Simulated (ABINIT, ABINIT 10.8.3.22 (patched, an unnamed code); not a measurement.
**Be2C (Fm-3m): bands and cutoff in G0W0 with ABINIT**

What does each rung of G0W0 on Be2C (Fm-3m) cost, and what does it buy?

Program: ABINIT 10.8.3.22 (patched build). Level of theory: PBE and many-body steps on it, plane waves. Results are calculated unless marked as measured.

The database entry behind the starting cell differs from later determinations by our own check (0.1 to 0.3 % short, probably kX units), so it need not match the best structure at ambient conditions.

## Step 1: The starting structure

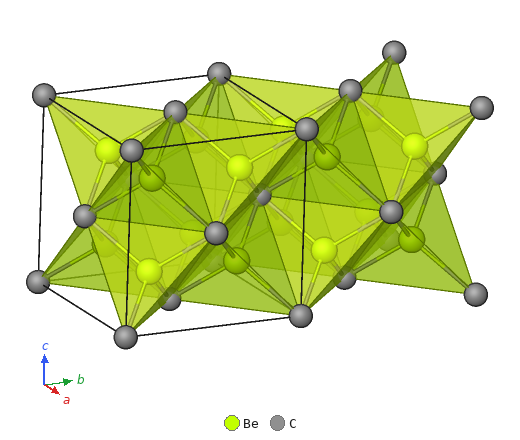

The starting structure, seen slightly off an axis (beryllium green, carbon grey). 1×2×1 cells are drawn. This picture shows the conventional cell, with its axes. Some periodic images of atoms are drawn too.

The cell and positions come from the Crystallography Open Database and are kept as given unless a step says otherwise.

## Step 2: Empty states on the mesh, 4×4×4 mesh, 72 bands

This step: ABINIT 10.8.3.22 (patched build); DFT, PBE, plane waves, norm-conserving pseudopotentials.

The sums over transitions need many empty states on a uniform mesh; this step solves for them.

run.abi

```
acell 3*1.0 Angstrom
rprim 
  -0.000000000000 2.165000000000 2.165000000000
  2.165000000000 0.000000000000 2.165000000000
  2.165000000000 2.165000000000 -0.000000000000
ntypat 2
znucl 4 6
natom 3
typat 1 1 2
xred 
  0.250000000000 0.250000000000 0.250000000000
  0.750000000000 0.750000000000 0.750000000000
  0.000000000000 0.000000000000 0.000000000000
pp_dirpath "pseudos"
pseudos "Be.upf, C.upf"
ecut 38
ngkpt 4 4 4
nshiftk 1
shiftk 0 0 0
kptopt 1
chksymbreak 0
iscf -2
irdden 1
istwfk *1
nband 72
nbdbuf 6
tolwfr 1e-09
nstep 60
prtvol 0
indata_prefix "in"
outdata_prefix "out"
tmpdata_prefix "tmp"
```

Run with:

```sh
$ abinit run.abi > log
```

Numbers of over 12 decimals in the logs are rounded to 6 here.

Log:

```text
.Version 10.8.3.22 of ABINIT. v10.8.2 released Aug 2026.

 Symmetries : space group Fm -3 m (#225); Bravais cF (face-center cubic)
[... echo of the input left out ...]
== DATASET  1 ==================================================================
-   mpi_nproc: 1, omp_nthreads: -1 (-1 if OMP is not activated)

--- !DatasetInfo
iteration_state: {dtset: 1, }
dimensions: {natom: 3, nkpt: 8, mband: 72, nsppol: 1, nspinor: 1, nspden: 1, mpw: 1540, }
cutoff_energies: {ecut:  38.0, pawecutdg:  -1.0, }
[...]
3.17327    3.17327    3.17672    3.72309    3.93091    4.09955    4.09955    4.09955
   4.28677    4.28677    4.42579    4.42579    4.42579    4.67263    4.67263    4.67745
 prteigrs : prtvol=0 or 1, do not print more k-points.

== END DATASET(S) ==============================================================
================================================================================

 -outvars: echo values of variables after computation  --------
            nband          72
             nkpt           8
          spgroup         225
 [... the other variables as echoed above ...]

 Calculation completed.
```

The job ended after 17 s (1 MPI rank of Arm Neoverse V1, shared host; peak memory 0.07 GiB).

This step gave:

```yaml
gap: 1.174 eV
k_of_the_valence_top: 0, 0, 0
k_of_the_conduction_bottom: 0.5, 0.5, 0
least_direct_gap: 4.172 eV
k_points_computed: 8
lowest_point_of_the_top_converged_band_above_the_valence_top: 102.4375 eV
```

On this mesh the gap is 1.174 eV.

The density comes from a self-consistent run that is not shown.

## Step 3: Screening, 4×4×4 mesh, 14 bands, screening to 76.2 eV

The RPA dielectric matrix is built and inverted for each q.

This step: RPA screening on PBE, plane waves, norm-conserving pseudopotentials.

run.abi: that of step 2 with these lines changed.

```diff
@@ -21,10 +21,11 @@
 chksymbreak 0
-iscf -2
-irdden 1
 istwfk *1
-nband 72
-nbdbuf 6
-tolwfr 1e-09
-nstep 60
-prtvol 0
+occopt 1
+irdwfk 1
+optdriver 3
+nband 14
+ecuteps 2.8
+inclvkb 2
+awtr 1
+symchi 1
 indata_prefix "in"
```

Run with:

```sh
$ abinit run.abi > log
```

Log:

```text
.Version 10.8.3.22 of ABINIT. v10.8.2 released Aug 2026.

 Symmetries : space group Fm -3 m (#225); Bravais cF (face-center cubic)
[... echo of the input left out ...]
== DATASET  1 ==================================================================
-   mpi_nproc: 1, omp_nthreads: -1 (-1 if OMP is not activated)

--- !DatasetInfo
iteration_state: {dtset: 1, }
dimensions: {natom: 3, nkpt: 8, mband: 14, nsppol: 1, nspinor: 1, nspden: 1, mpw: 1540, }
cutoff_energies: {ecut:  38.0, pawecutdg:  -1.0, }
electrons: {nelect:   1.20000000E+01, charge:   0.00000000E+00, occopt:   1.00000000E+00, tsmear:   1.00000000E-02, }

 SCREENING: Calculation of the susceptibility and dielectric matrices

 Based on a program developped by R.W. Godby, V. Olevano, G. Onida, and L. Reining.
 Incorporated in ABINIT by V. Olevano, G.-M. Rignanese, and M. Torrent.
.Using double precision arithmetic ; gwpc =  8

[... cell and pseudopotentials left out ...]
--------------------------------------------------------------------------------

 ==== K-mesh for the wavefunctions ====
 Number of points in the irreducible wedge :     8
[... list of points left out ...]
 Together with 48 symmetry operations and time-reversal symmetry
 yields    64 points in the full Brillouin Zone.

 ==== Q-mesh for the screening function ====
 Number of points in the irreducible wedge :     8
[... list of points left out ...]
 Together with 48 symmetry operations and time-reversal symmetry
 yields    64 points in the full Brillouin Zone.

 setmesh: FFT mesh size selected  =    24x   24x   24
          total number of points  =        13824

 vcoul_init : cutoff-mode = AUXILIARY_FUNCTION
 q-points for optical limit:   1
     1)      0.000010    0.000020    0.000030

- screening: taking advantage of time-reversal symmetry
- Maximum band index for partially occupied states nbvw = 6
- Remaining bands to be divided among processors   nbcw = 8
- Number of bands treated by each node ~8

 Number of electrons calculated from density =   12.0000; Expected =   12.0000
 average of density, n =  0.087616
 r_s =    1.3967
 omega_plasma =   28.5526 [eV]

 calculating chi0 at frequencies [eV] :
  1    0.000000E+00    0.000000E+00
  2    0.000000E+00    2.855263E+01

--------------------------------------------------------------------------------
  q-point number  1        q = ( 0.000000, 0.000000, 0.000000) [r.l.u.]
--------------------------------------------------------------------------------
[... chi0 elements left out ...]
 For q-point:  0.000010 0.000020 0.000030
  dielectric constant =   8.3501
  dielectric constant without local fields =   8.9576

  Average fulfillment of the sum rule on Im[epsilon] for q-point    1 :     17.95  [%]
[... wings left out ...]
  q-point number  2        q = ( 0.250000, 0.000000, 0.000000) [r.l.u.]
--------------------------------------------------------------------------------
[... chi0 elements left out ...]
  Average fulfillment of the sum rule on Im[epsilon] for q-point    2 :     51.16  [%]

 [... 6 further q-points ...]
```

Wall time 3 s (1 MPI rank); peak memory 0.1 GiB.

Numbers from this step:

- ε∞ with local fields, on this mesh, along the program's q direction: 8.350
- the same without local fields: 8.958
- plasma frequency: 28.55 eV
- plane waves in the screening matrix: 27

Local fields lower ε∞ by 7 %. On a Γ-centred mesh this coarse the value itself is usually too large, while a short band sum pulls it down.

## Step 4: 14 bands, 76.2 eV

The self-energy is evaluated for the states that the input lists, and the levels follow from it, in one-shot runs by the linearised quasiparticle equation.

This step: G0W0 on PBE, plane waves, norm-conserving pseudopotentials.

run.abi: that of step 3 with these lines changed.

```diff
@@ -24,8 +24,17 @@
 irdwfk 1
-optdriver 3
+optdriver 4
 nband 14
+gwcalctyp 0
+ecutsigx 38
+symsigma 1
+nkptgw 2
+kptgw 
+  0.0000000000 0.0000000000 0.0000000000
+  0.5000000000 0.5000000000 0.0000000000
+bdgw 
+  4 9
+  5 8
 ecuteps 2.8
-inclvkb 2
-awtr 1
-symchi 1
+irdscr 1
+ppmodel 1
 indata_prefix "in"
```

Run with:

```sh
$ abinit run.abi > log
```

Log:

```text
.Version 10.8.3.22 of ABINIT. v10.8.2 released Aug 2026.

 Symmetries : space group Fm -3 m (#225); Bravais cF (face-center cubic)
[... echo of the input left out ...]
== DATASET  1 ==================================================================
-   mpi_nproc: 1, omp_nthreads: -1 (-1 if OMP is not activated)

--- !DatasetInfo
iteration_state: {dtset: 1, }
dimensions: {natom: 3, nkpt: 8, mband: 14, nsppol: 1, nspinor: 1, nspden: 1, mpw: 1540, }
cutoff_energies: {ecut:  38.0, pawecutdg:  -1.0, }
electrons: {nelect:   1.20000000E+01, charge:   0.00000000E+00, occopt:   1.00000000E+00, tsmear:   1.00000000E-02, }

 SIGMA: Calculation of the GW corrections

 Based on a program developped by R.W. Godby, V. Olevano, G. Onida, and L. Reining.
 Incorporated in ABINIT by V. Olevano, G.-M. Rignanese, and M. Torrent.
.Using double precision arithmetic ; gwpc =  8

[... cell and pseudopotentials left out ...]
--------------------------------------------------------------------------------

 ==== K-mesh for the wavefunctions ====
 Number of points in the irreducible wedge :     8
[... list of points left out ...]
 Together with 48 symmetry operations and time-reversal symmetry
 yields    64 points in the full Brillouin Zone.

 ==== Q-mesh for screening function ====
 Number of points in the irreducible wedge :     8
[... list of points left out ...]
 Together with 48 symmetry operations and time-reversal symmetry
 yields    64 points in the full Brillouin Zone.

 vcoul_init : cutoff-mode = AUXILIARY_FUNCTION
 q-points for optical limit:   1
     1)      0.000010    0.000020    0.000030
 setmesh: FFT mesh size selected  =    36x   36x   36
          total number of points  =        46656

 Number of electrons calculated from density =   12.0000; Expected =   12.0000
 average of density, n =  0.087616
 r_s =    1.3967
 omega_plasma =   28.5526 [eV]

 === KS Band Gaps ===
  >>>> For spin  1
   Minimum direct gap =   4.1717 [eV], located at k-point      :   0.0000  0.0000  0.0000
   Fundamental gap    =   1.1744 [eV], Top of valence bands at :   0.0000  0.0000  0.0000
                                       Bottom of conduction at :   0.5000  0.5000  0.0000
 SIGMA fundamental parameters:
 PLASMON POLE MODEL  1
 number of plane-waves for SigmaX                 1471
 number of plane-waves for SigmaC and W             27
 number of plane-waves for wavefunctions          1471
 number of bands                                    14
 number of independent spin polarizations            1
 number of spinorial components                      1
 number of k-points in IBZ                           8
 number of q-points in IBZ                           8
 number of symmetry operations                      48
 number of k-points in BZ                           64
 number of q-points in BZ                           64
 number of frequencies for dSigma/dE                 9
 frequency step for dSigma/dE [eV]                0.25
 number of omega for Sigma on real axis              0
 max omega for Sigma on real axis  [eV]           0.00
 zcut for avoiding poles [eV]                     0.10

 EPSILON^-1 parameters (SCR file):
 dimension of the eps^-1 matrix on file             27
 dimension of the eps^-1 matrix used                27
 number of plane-waves for wavefunctions          1471
 number of bands                                    14
 number of q-points in IBZ                           8
 number of frequencies                               2
 number of real frequencies                          1
 number of imag frequencies                          1

 matrix elements of self-energy operator (all in [eV])

 Perturbative Calculation

--- !SelfEnergy_ee
iteration_state: {dtset: 1, }
kpoint     : [   0.000,    0.000,    0.000, ]
spin       : 1
KS_gap     :    4.172
QP_gap     :    5.211
Delta_QP_KS:    1.039
data: !SigmaeeData |
     Band     E0 <VxcDFT>   SigX SigC(E0)      Z dSigC/dE  Sig(E)    E-E0       E
        4   8.015 -15.028 -17.183   3.068   0.816  -0.226 -14.284   0.745   8.759
        5   8.015 -15.028 -17.183   3.068   0.816  -0.226 -14.284   0.745   8.759
        6   8.015 -15.028 -17.183   3.068   0.816  -0.226 -14.284   0.745   8.759
        7  12.187 -11.931  -6.659  -3.139   0.836  -0.196 -10.147   1.784  13.970
        8  12.187 -11.931  -6.659  -3.139   0.836  -0.196 -10.147   1.784  13.970
        9  12.187 -11.931  -6.659  -3.139   0.836  -0.196 -10.147   1.784  13.970

--- !SelfEnergy_ee
iteration_state: {dtset: 1, }
kpoint     : [   0.500,    0.500,    0.000, ]
spin       : 1
KS_gap     :    5.895
QP_gap     :    6.905
Delta_QP_KS:    1.010
data: !SigmaeeData |
     Band     E0 <VxcDFT>   SigX SigC(E0)      Z dSigC/dE  Sig(E)    E-E0       E
        5   3.294 -13.356 -17.222   4.022   0.794  -0.259 -13.232   0.124   3.418
        6   3.294 -13.356 -17.222   4.022   0.794  -0.259 -13.232   0.124   3.418
        7   9.189 -11.110  -6.719  -3.035   0.836  -0.196  -9.977   1.133  10.323
        8  13.803 -12.523  -6.887  -3.648   0.829  -0.207 -10.876   1.648  15.450

== END DATASET(S) ==============================================================
================================================================================

 -outvars: echo values of variables after computation  --------
           etotal      0.0000000000E+00
            nband          14
             nkpt           8
          spgroup         225
 [... the other variables as echoed above ...]

 Calculation completed.
```

It took 2.2 s on 1 MPI rank; peak memory 0.12 GiB.

This step gave:

- G0W0 gap on the points computed: 1.564 eV
- starting gap on the mesh: 1.174 eV
- k of the valence top: 0, 0, 0
- k of the conduction bottom: 0.5, 0.5, 0
- Z at the valence top: 0.816
- Z at the conduction bottom: 0.836
- least direct G0W0 gap on the computed points: 5.211 eV

The gap on the mesh goes from 1.17 eV to 1.56 eV, a correction of +0.39 eV.

## Step 5: Screening, 4×4×4 mesh, 30 bands, screening to 141.5 eV

This step: RPA screening on PBE, plane waves, norm-conserving pseudopotentials.

run.abi: that of step 4 with these lines changed.

```diff
@@ -24,17 +24,8 @@
 irdwfk 1
-optdriver 4
-nband 14
-gwcalctyp 0
-ecutsigx 38
-symsigma 1
-nkptgw 2
-kptgw 
-  0.0000000000 0.0000000000 0.0000000000
-  0.5000000000 0.5000000000 0.0000000000
-bdgw 
-  4 9
-  5 8
-ecuteps 2.8
-irdscr 1
-ppmodel 1
+optdriver 3
+nband 30
+ecuteps 5.2
+inclvkb 2
+awtr 1
+symchi 1
 indata_prefix "in"
```

Run with:

```sh
$ abinit run.abi > log
```

Log:

```text
.Version 10.8.3.22 of ABINIT. v10.8.2 released Aug 2026.

 Symmetries : space group Fm -3 m (#225); Bravais cF (face-center cubic)
[... echo of the input left out ...]
== DATASET  1 ==================================================================
-   mpi_nproc: 1, omp_nthreads: -1 (-1 if OMP is not activated)

--- !DatasetInfo
iteration_state: {dtset: 1, }
dimensions: {natom: 3, nkpt: 8, mband: 30, nsppol: 1, nspinor: 1, nspden: 1, mpw: 1540, }
cutoff_energies: {ecut:  38.0, pawecutdg:  -1.0, }
electrons: {nelect:   1.20000000E+01, charge:   0.00000000E+00, occopt:   1.00000000E+00, tsmear:   1.00000000E-02, }

 SCREENING: Calculation of the susceptibility and dielectric matrices

 Based on a program developped by R.W. Godby, V. Olevano, G. Onida, and L. Reining.
 Incorporated in ABINIT by V. Olevano, G.-M. Rignanese, and M. Torrent.
.Using double precision arithmetic ; gwpc =  8

[... cell and pseudopotentials left out ...]
--------------------------------------------------------------------------------

 ==== K-mesh for the wavefunctions ====
 Number of points in the irreducible wedge :     8
[... list of points left out ...]
 Together with 48 symmetry operations and time-reversal symmetry
 yields    64 points in the full Brillouin Zone.

 ==== Q-mesh for the screening function ====
 Number of points in the irreducible wedge :     8
[... list of points left out ...]
 Together with 48 symmetry operations and time-reversal symmetry
 yields    64 points in the full Brillouin Zone.

 setmesh: FFT mesh size selected  =    24x   24x   24
          total number of points  =        13824

 vcoul_init : cutoff-mode = AUXILIARY_FUNCTION
 q-points for optical limit:   1
     1)      0.000010    0.000020    0.000030

- screening: taking advantage of time-reversal symmetry
- Maximum band index for partially occupied states nbvw = 6
- Remaining bands to be divided among processors   nbcw = 24
- Number of bands treated by each node ~24

 Number of electrons calculated from density =   12.0000; Expected =   12.0000
 average of density, n =  0.087616
 r_s =    1.3967
 omega_plasma =   28.5526 [eV]

 calculating chi0 at frequencies [eV] :
  1    0.000000E+00    0.000000E+00
  2    0.000000E+00    2.855263E+01

--------------------------------------------------------------------------------
  q-point number  1        q = ( 0.000000, 0.000000, 0.000000) [r.l.u.]
--------------------------------------------------------------------------------
[... chi0 elements left out ...]
 For q-point:  0.000010 0.000020 0.000030
  dielectric constant =   8.2592
  dielectric constant without local fields =   9.0163

  Average fulfillment of the sum rule on Im[epsilon] for q-point    1 :     51.53  [%]
[... wings left out ...]
  q-point number  2        q = ( 0.250000, 0.000000, 0.000000) [r.l.u.]
--------------------------------------------------------------------------------
[... chi0 elements left out ...]
  Average fulfillment of the sum rule on Im[epsilon] for q-point    2 :     71.07  [%]

 [... 6 further q-points ...]
```

The job ended after 6 s (1 MPI rank; peak memory 0.12 GiB).

This step gave:

* ε∞ with local fields, on this mesh, along the program's q direction: 8.259
* the same without local fields: 9.016
* plasma frequency: 28.55 eV
* plane waves in the screening matrix: 65

[end of part 1 of 2]

[Paths, hosts, dates, memory and timing lines, banners, echoed tables and standing remarks are left out of the program output.]

[Logs are printed without paths, hosts, clocks, repeated set-up lines and the standing remarks that a program may print on its own settings, such as how far it seeks lower states.]

[Runs of the session that timed out or met a known fault of the program may be left out.]

[Hosts, paths, dates, database ids (printed as entryN), source tags and the programs' standing remarks are cut or masked in the printed files.]

[G0W0 gaps are taken among the corrected bands and points alone; a level outside them can change the order at an edge.]

[Where the unnamed code stands beside ABINIT at settings called matched, ABINIT's density can come from a denser mesh and the files from another edition; pairs whose starting gaps differed by over 0.03 eV were left out, so agreement reads better than it is.]
